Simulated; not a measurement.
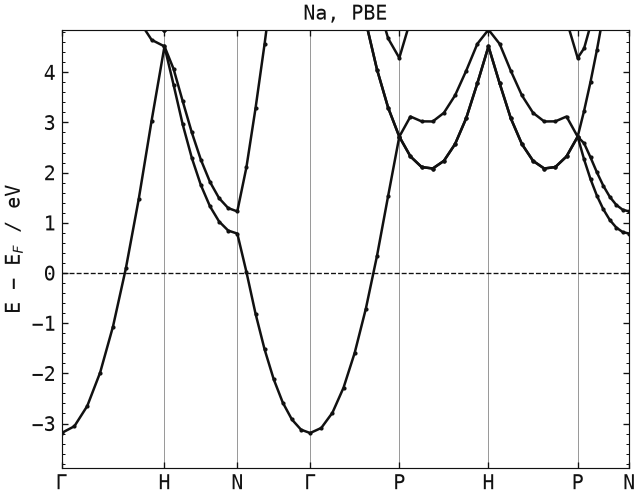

Band structure. Energies are counted from the Fermi level. The path runs straight from each named point to the next.

> Which Bravais lattice do the labels of the path belong to?

A body-centred cubic lattice: the path Γ–H–N–Γ–P–H–P–N runs through the special points of its Brillouin zone.

System: Na, space group Im-3m (No. 229), 1 atom in the cell.

```cif
data_structure
_symmetry_space_group_name_H-M 'Im-3m'
_symmetry_Int_Tables_number 229
_cell_length_a 4.2350
_cell_length_b 4.2350
_cell_length_c 4.2350
_cell_angle_alpha 90.000
_cell_angle_beta 90.000
_cell_angle_gamma 90.000
_cell_volume 75.96
loop_
_atom_site_label
_atom_site_type_symbol
_atom_site_symmetry_multiplicity
_atom_site_Wyckoff_symbol
_atom_site_fract_x
_atom_site_fract_y
_atom_site_fract_z
_atom_site_occupancy
Na1 Na 2 a 0.00000 0.00000 0.00000 1
```

Method: DFT, PBE, all-electron PAW with datasets made for the crystal, scalar-relativistic, no spin polarisation, 12×12×12 k mesh, 160 eV cutoff, Fermi-Dirac smearing of 0.05 eV.

> Is there a gap at the Fermi level?

A metal: 1 band crosses the Fermi level along this path.

> On which lines of the path do bands cross the Fermi level?

Bands cross the Fermi level on Γ–H, N–Γ and Γ–P, and not on H–N, P–H, H–P and P–N.

Time and hardware: the run behind this took 5.8 s of wall time on one thread (processor not recorded). The program was a development build.
